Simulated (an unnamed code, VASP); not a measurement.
# VPt3 in two plane-wave programs

One calculation is typed for both programs; each brings its own data sets and cutoff. How far apart do they land?

Program: the unnamed code. Level of theory: plane waves, with VASP 6.6.1 beside it; relaxation of cell and atoms at r2SCAN. Results are calculated unless marked as measured.

**1. Starting point**

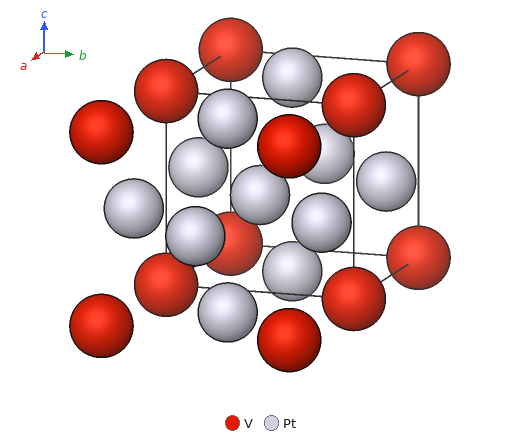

The cell as given, slightly off an axis (vanadium red, platinum light grey). 2×1×1 cells are drawn. Some periodic images of atoms are drawn too.

**2. VASP: relaxation of cell and atoms, r2SCAN**

The relaxed volume is the usual yardstick between codes: its relative difference is about their pressure difference at one cell divided by the bulk modulus.

Lines of VASP's logs that name or quote its potential files are left out.

File INCAR:

```
SYSTEM = VPt3
PREC = Accurate
ENCUT = 520
EDIFF = 1E-06
NELM = 100
ISMEAR = -1
SIGMA = 0.05
LREAL = .FALSE.
ALGO = Normal
METAGGA = R2SCAN
LASPH = .TRUE.
NBANDS = 31
ISPIN = 2
MAGMOM = 2 0 0 0
LMAXMIX = 4
LORBIT = 11
LWAVE = .FALSE.
LCHARG = .FALSE.
KPAR = 2
IBRION = 2
NSW = 60
ISIF = 3
EDIFFG = -0.01
```

File POSCAR:

```
VPt3
1.0
    3.8790000000      0.0000000000      0.0000000000
    0.0000000000      3.8790000000      0.0000000000
    0.0000000000      0.0000000000      3.8790000000
V Pt
1 3
Direct
    0.0000000000      0.0000000000      0.0000000000
    0.0000000000      0.5000000000      0.5000000000
    0.5000000000      0.0000000000      0.5000000000
    0.5000000000      0.5000000000      0.0000000000
```

File KPOINTS:

```
Automatic mesh
0
Gamma
6 6 6
0 0 0
```

The projector-augmented-wave data sets are V_sv and Pt (PBE family, release 64).

On the command line:

```console
> mpirun -np 2 vasp_std
```

Numbers of over 12 decimals in the logs are rounded to 6 here.

The program printed:

```text
[banner, memory and clock lines left out]
running    2 mpi-ranks, on    1 nodes
 distrk:  each k-point on    1 cores,    2 groups
 distr:  one band on    1 cores,    1 groups

 POSCAR found type information on POSCAR V Pt
 POSCAR found :  2 types and       4 ions
|                                                                             |
|               ----> ADVICE to this user running VASP <----                  |
|                                                                             |
|     You enforced a specific xc type in the INCAR file but a different       |
|     [... a line on the potential file left out ...]
|     I HOPE YOU KNOW WHAT YOU ARE DOING!                                     |
|                                                                             |

 LDA part: xc-table for (None), standard interpolation
 POSCAR, INCAR and KPOINTS ok, starting setup
 FFT: planning ... GRIDC
 FFT: planning ... GRID_SOFT
 FFT: planning ... GRID
 WAVECAR not read
 entering main loop
       N       E                     dE             d eps       ncg     rms          rms(c)
DAV:   1     0.213129750344E+03    0.21313E+03   -0.22293E+04  2480   0.146E+03
DAV:   2    -0.173195897312E+03   -0.38633E+03   -0.36754E+03  2641   0.390E+02
DAV:   3    -0.185207428582E+03   -0.12012E+02   -0.11735E+02  2844   0.742E+01
DAV:   4    -0.185332690705E+03   -0.12526E+00   -0.12518E+00  2774   0.747E+00
DAV:   5    -0.185334922936E+03   -0.22322E-02   -0.22321E-02  2865   0.108E+00    0.303E+01
DAV:   6    -0.174183494598E+03    0.11151E+02   -0.33480E+01  2501   0.424E+01    0.240E+01
DAV:   7    -0.172537432504E+03    0.16461E+01   -0.43091E+01  2761   0.506E+01    0.172E+01
DAV:   8    -0.170699857422E+03    0.18376E+01   -0.22929E+00  2594   0.925E+00    0.783E+00
DAV:   9    -0.170609102063E+03    0.90755E-01   -0.15501E+00  2617   0.645E+00    0.387E+00
DAV:  10    -0.170690325298E+03   -0.81223E-01   -0.13888E-01  2634   0.237E+00    0.313E+00
DAV:  11    -0.170699877449E+03   -0.95522E-02   -0.25650E-01  2696   0.275E+00    0.135E+00
DAV:  12    -0.170713419268E+03   -0.13542E-01   -0.26597E-02  2634   0.118E+00    0.171E+00
DAV:  13    -0.170723627114E+03   -0.10208E-01   -0.25273E-02  2600   0.893E-01    0.123E+00
DAV:  14    -0.170729760005E+03   -0.61329E-02   -0.14659E-02  2630   0.597E-01    0.839E-01
DAV:  15    -0.170731999190E+03   -0.22392E-02   -0.25012E-02  2662   0.819E-01    0.221E-01
DAV:  16    -0.170732554092E+03   -0.55490E-03   -0.10777E-03  2594   0.256E-01    0.662E-02
DAV:  17    -0.170732637972E+03   -0.83880E-04   -0.21887E-04  2829   0.807E-02    0.505E-02
DAV:  18    -0.170732686896E+03   -0.48924E-04   -0.41697E-04  2624   0.104E-01    0.265E-02
DAV:  19    -0.170732697620E+03   -0.10724E-04   -0.18436E-05  2607   0.341E-02    0.122E-02
DAV:  20    -0.170732700167E+03   -0.25465E-05   -0.61770E-06  2364   0.155E-02    0.588E-03
DAV:  21    -0.170732699686E+03    0.48069E-06   -0.56210E-07  1340   0.583E-03
   1 F= -.17073270E+03 E0= -.17071517E+03  d E =-.170733E+03  mag=     1.3965
 curvature:   0.00 expect dE= 0.000E+00 dE for cont linesearch  0.000E+00
 trial: gam= 0.00000 g(F)=  0.000E+00 g(S)=  0.107E+00 ort = 0.000E+00 (trialstep = 0.100E+01)
 search vector abs. value=  0.107E+00
 bond charge predicted
       N       E                     dE             d eps       ncg     rms          rms(c)
DAV:   1    -0.172579468968E+03   -0.18468E+01   -0.38034E+01  2487   0.527E+01    0.116E+01
DAV:   2    -0.171621364990E+03    0.95810E+00   -0.10093E+01  2502   0.270E+01    0.116E+01
DAV:   3    -0.170787442300E+03    0.83392E+00   -0.58233E+00  2564   0.136E+01    0.626E+00
DAV:   4    -0.170681671579E+03    0.10577E+00   -0.91921E-01  2572   0.721E+00    0.213E+00
DAV:   5    -0.170666645798E+03    0.15026E-01   -0.15247E-01  2550   0.225E+00    0.164E+00
DAV:   6    -0.170668505191E+03   -0.18594E-02   -0.15899E-02  2522   0.817E-01    0.735E-01
DAV:   7    -0.170666694092E+03    0.18111E-02   -0.86121E-03  2603   0.635E-01    0.153E-01
DAV:   8    -0.170667200638E+03   -0.50655E-03   -0.57448E-04  2599   0.161E-01    0.691E-02
DAV:   9    -0.170667335412E+03   -0.13477E-03   -0.63553E-05  2599   0.512E-02    0.337E-02
DAV:  10    -0.170667378170E+03   -0.42757E-04   -0.27612E-05  2599   0.276E-02    0.214E-02
DAV:  11    -0.170667390305E+03   -0.12136E-04   -0.10534E-05  2542   0.195E-02    0.605E-03
DAV:  12    -0.170667391972E+03   -0.16669E-05   -0.15214E-06  1406   0.734E-03    0.206E-03
DAV:  13    -0.170667390518E+03    0.14538E-05   -0.21178E-07  1261   0.379E-03    0.956E-04
DAV:  14    -0.170667390512E+03    0.64529E-08   -0.25774E-08  1247   0.127E-03
   2 F= -.17066739E+03 E0= -.17065178E+03  d E =0.653092E-01  mag=     1.4707
 trial-energy change:    0.065309  1 .order    0.060530   -0.107049    0.228109
 step:   0.3014(harm=  0.3194)  dis= 0.00000  next Energy=  -170.748700 (dE=-0.160E-01)
 bond charge predicted
       N       E                     dE             d eps       ncg     rms          rms(c)
DAV:   1    -0.171652724898E+03   -0.98533E+00   -0.18025E+01  2494   0.355E+01    0.830E+00
DAV:   2    -0.170934532035E+03    0.71819E+00   -0.28413E+00  2494   0.146E+01    0.581E+00
DAV:   3    -0.170993311498E+03   -0.58779E-01   -0.32565E+00  2625   0.113E+01    0.604E+00
DAV:   4    -0.170738294365E+03    0.25502E+00   -0.72072E-01  2537   0.566E+00    0.103E+00
DAV:   5    -0.170746832196E+03   -0.85378E-02   -0.17426E-02  2543   0.823E-01    0.629E-01
DAV:   6    -0.170747840917E+03   -0.10087E-02   -0.34453E-03  2592   0.372E-01    0.169E-01
DAV:   7    -0.170748190907E+03   -0.34999E-03   -0.89704E-04  2587   0.215E-01    0.102E-01
DAV:   8    -0.170748267164E+03   -0.76257E-04   -0.85578E-05  2565   0.720E-02    0.396E-02
DAV:   9    -0.170748276479E+03   -0.93147E-05   -0.29638E-05  2635   0.371E-02    0.138E-02
DAV:  10    -0.170748272639E+03    0.38401E-05   -0.38274E-06  2377   0.132E-02    0.707E-03
DAV:  11    -0.170748270136E+03    0.25022E-05   -0.10705E-06  1364   0.798E-03    0.229E-03
DAV:  12    -0.170748269341E+03    0.79499E-06   -0.23350E-07  1268   0.364E-03
   3 F= -.17074827E+03 E0= -.17073061E+03  d E =-.155697E-01  mag=     1.4284
 curvature:  -0.16 expect dE=-0.157E-05 dE for cont linesearch -0.157E-05
 trial: gam= 0.00000 g(F)=  0.399E-66 g(S)=  0.987E-05 ort =-0.103E-02 (trialstep = 0.860E+00)
 search vector abs. value=  0.987E-05
 reached required accuracy - stopping structural energy minimisation
```

From OUTCAR (step 2):

```text
ion  position               nearest neighbor table
   1  0.000  0.000  0.000-   2 2.74   3 2.74   4 2.74   2 2.74   3 2.74   2 2.74   4 2.74   2 2.74
                             3 2.74   4 2.74   3 2.74   4 2.74
   2  0.000  0.500  0.500-   1 2.74   3 2.74   4 2.74   1 2.74   4 2.74   1 2.74   3 2.74   1 2.74
                             3 2.74   4 2.74   4 2.74   3 2.74
   3  0.500  0.000  0.500-   1 2.74   2 2.74   4 2.74   1 2.74   4 2.74   2 2.74   4 2.74   4 2.74
                             1 2.74   2 2.74   1 2.74   2 2.74
   4  0.500  0.500  0.000-   1 2.74   2 2.74   3 2.74   2 2.74   3 2.74   1 2.74   3 2.74   3 2.74
                             1 2.74   2 2.74   2 2.74   1 2.74

  LATTYP: Found a simple cubic cell.
 ALAT       =     3.8790000000

 Subroutine GETGRP returns: Found 48 space group operations
 (whereof 48 operations were pure point group operations)

The static configuration has the point symmetry O_h .

 Found     20 irreducible k-points:

   k-points           NKPTS =     20   k-points in BZ     NKDIM =     20   number of bands    NBANDS=     31

   dimension x,y,z NGX =    30 NGY =   30 NGZ =   30
   dimension x,y,z NGXF=    60 NGYF=   60 NGZF=   60

   ENCUT  =  520.0 eV  38.22 Ry    6.18 a.u.   7.21  7.21  7.21*2*pi/ulx,y,z

   NELECT =      43.0000    total number of electrons

 k-points in reciprocal lattice and weights: Automatic mesh
   0.00000000  0.00000000  0.00000000       0.005
   0.16666667  0.00000000  0.00000000       0.028
   0.33333333  0.00000000  0.00000000       0.028
   0.50000000  0.00000000  0.00000000       0.014
   0.16666667  0.16666667  0.00000000       0.056
   0.33333333  0.16666667  0.00000000       0.111
   0.50000000  0.16666667  0.00000000       0.056
   0.33333333  0.33333333  0.00000000       0.056
   0.50000000  0.33333333  0.00000000       0.056
[...]
0.50000000  0.50000000  0.33333333       0.028
   0.50000000  0.50000000  0.50000000       0.005

 average (electrostatic) potential at core
       1 -74.7045       2 -68.7426       3 -68.7426       4 -68.7426

 E-fermi :  10.9164

 spin component 1
 k-point     1 :       0.0000    0.0000    0.0000
  band No.  band energies     occupation
    ...
     13       7.6034      1.00000
     14       7.6034      1.00000
     15       9.4044      1.00000
     16       9.4044      1.00000
     17      10.7518      0.96411
     18      11.3329      0.00024
     19      11.3329      0.00024
     20      11.3948      0.00007
     21      11.3948      0.00007
     22      11.3948      0.00007
    ...

 k-point     2 :       0.1667    0.0000    0.0000
  band No.  band energies     occupation
    ...
     15       9.1066      1.00000
     16       9.4730      1.00000
     17      10.0211      1.00000
     18      10.0212      1.00000
     19      10.3997      0.99997
     20      10.9358      0.40420
     21      11.1858      0.00455
     22      11.3719      0.00011
     23      11.3957      0.00007
     24      11.7941      0.00000
    ...

 k-point     3 :       0.3333    0.0000    0.0000
  band No.  band energies     occupation
    ...
     18       8.8634      1.00000
     19       9.3192      1.00000
     20       9.7522      1.00000
     21      10.5340      0.99952
     22      10.9130      0.51662
     23      10.9747      0.23755
     24      10.9747      0.23752
     25      11.3976      0.00007
     26      12.5123      0.00000
     27      17.0930      0.00000
    ...

 k-point     4 :       0.5000    0.0000    0.0000
  band No.  band energies     occupation
    ...
     20       9.8380      1.00000
     21      10.2135      1.00000
     22      10.5160      0.99967
     23      10.5160      0.99967
     24      10.7543      0.96233
     25      11.3986      0.00006
     26      12.5105      0.00000
     27      18.5577      0.00000
     28      19.0829      0.00000
     29      19.0829      0.00000
    ...

 k-point     5 :       0.1667    0.1667    0.0000
  band No.  band energies     occupation
    ...
     16       9.0279      1.00000
     17       9.3239      1.00000
     18       9.4466      1.00000
     19      10.1701      1.00000
     20      10.3789      0.99998
     21      10.9416      0.37650
     22      10.9502      0.33697
     23      10.9694      0.25728
     24      11.8172      0.00000
     25      12.1963      0.00000
    ...

 k-point     6 :       0.3333    0.1667    0.0000
  band No.  band energies     occupation
    ...
     19       9.4746      1.00000
     20       9.7129      1.00000
     21      10.4779      0.99984
     22      10.5887      0.99858
     23      10.6724      0.99245
     24      11.3086      0.00039
     25      11.8738      0.00000
     26      12.1079      0.00000
     27      15.2303      0.00000
     28      17.8751      0.00000
    ...

  Total       -0.0165140     -0.0165140     -0.0165140     -0.0000000     -0.0000000      0.0000000
  in kB       -0.4449216     -0.4449216     -0.4449216     -0.0000000     -0.0000000      0.0000000
  external PRESSURE =      -0.4449216 kB  Pullay stress =       0.0000000 kB

  energy-cutoff  :      520.00
  volume of cell :       59.47
      direct lattice vectors                 reciprocal lattice vectors
     3.903252452  0.000000000  0.000000000     0.256196598 -0.000000000  0.000000000
     0.000000000  3.903252452  0.000000000    -0.000000000  0.256196598  0.000000000
    -0.000000000 -0.000000000  3.903252452    -0.000000000 -0.000000000  0.256196598

 POSITION                                       TOTAL-FORCE (eV/Angst)
 -----------------------------------------------------------------------------------
      0.00000      0.00000      0.00000        -0.000000      0.000000      0.000000
     -0.00000      1.95163      1.95163         0.000000     -0.000000      0.000000
      1.95163     -0.00000      1.95163        -0.000000     -0.000000      0.000000
      1.95163      1.95163      0.00000         0.000000      0.000000      0.000000
 -----------------------------------------------------------------------------------
    total drift:                                0.000000      0.000000     -0.000000

  FREE ENERGIE OF THE ION-ELECTRON SYSTEM (eV)
  ---------------------------------------------------
  free  energy   TOTEN  =      -170.7482693413 eV

  energy  without entropy=     -170.7129473376  energy(sigma->0) =     -170.73060834

 reached required accuracy - stopping structural energy minimisation

 total charge
# of ion       s       p       d       tot
------------------------------------------
    1        2.243   6.174   2.917  11.334
    2        0.692   0.653   8.051   9.396
    3        0.692   0.653   8.051   9.396
    4        0.692   0.653   8.051   9.396
--------------------------------------------------
tot          4.320   8.133  27.070  39.523

 magnetization (x)
# of ion       s       p       d       tot
------------------------------------------
    1        0.024   0.023   1.708   1.755
    2       -0.012   0.001  -0.145  -0.156
    3       -0.012   0.001  -0.145  -0.156
    4       -0.012   0.001  -0.145  -0.156
--------------------------------------------------
tot         -0.011   0.026   1.272   1.287

[... 6 further parts left out ...]
```

CONTCAR:

```
VPt3
   1.00000000000000
     3.9032524517464053    0.0000000000000000    0.0000000000000000
     0.0000000000000000    3.9032524517464053    0.0000000000000000
    -0.0000000000000000   -0.0000000000000000    3.9032524517464053
  V               Pt
     1     3
Direct
     0.0000000000000000    0.0000000000000000    0.0000000000000000
     0.0000000000000000    0.5000000000000000    0.5000000000000000
     0.5000000000000000    0.0000000000000000    0.5000000000000000
     0.5000000000000000    0.5000000000000000    0.0000000000000000
```

(Part 1 of 2 ends here.)

[Lines on the potential files, build, host, timing and source positions are cut from VASP's logs without a mark.]

[Logs are printed without paths, hosts, clocks, repeated set-up lines and the standing remarks that a program may print on its own settings, such as how far it seeks lower states.]

[Hosts, paths, dates, database ids (printed as entryN), source tags and the programs' standing remarks are cut or masked in the printed files.]
